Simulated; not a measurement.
# Atoms in Al₂FeO₄

Hercynite (Al₂FeO₄) in the cubic space group Fd3̄m, a = 8.121 Å. Cell and atoms were relaxed with PBEsol.

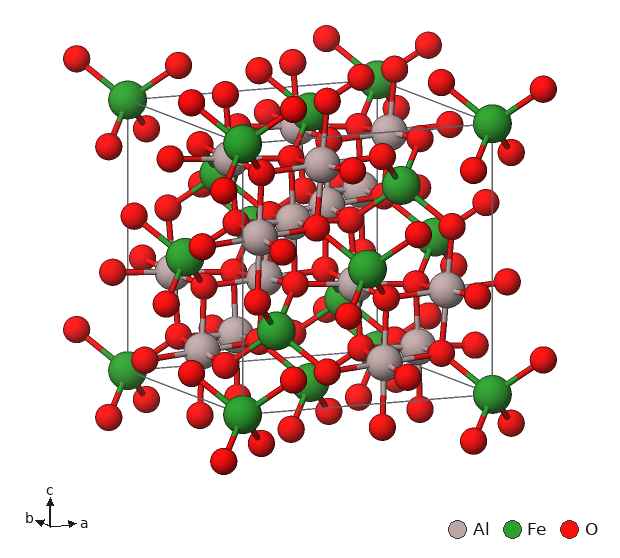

The frame is the conventional cell. Atoms beyond the cell are drawn where they complete the neighbours of those inside.

Around each Al lie six O, at the corners of a distorted octahedron, 1.92 Å away. Around each Fe lie four O, at the corners of a regular tetrahedron, 1.96 Å away. The AlO₆ octahedra share edges with one another. No two FeO₄ tetrahedra have an atom in common. Each O is bound to three Al and one Fe. The bonds link all atoms into one three-dimensional net.

With 8 formula units in a cell of 535.6 Å³ the density is 4.31 g/cm³.

Run time: 68 s on 4 threads of Arm Neoverse V1, shared host (cell relaxation, PBEsol, spin-polarised, Al2FeO4, 14 atoms, k-mesh 4×4×4, cutoff 1224.5 eV).
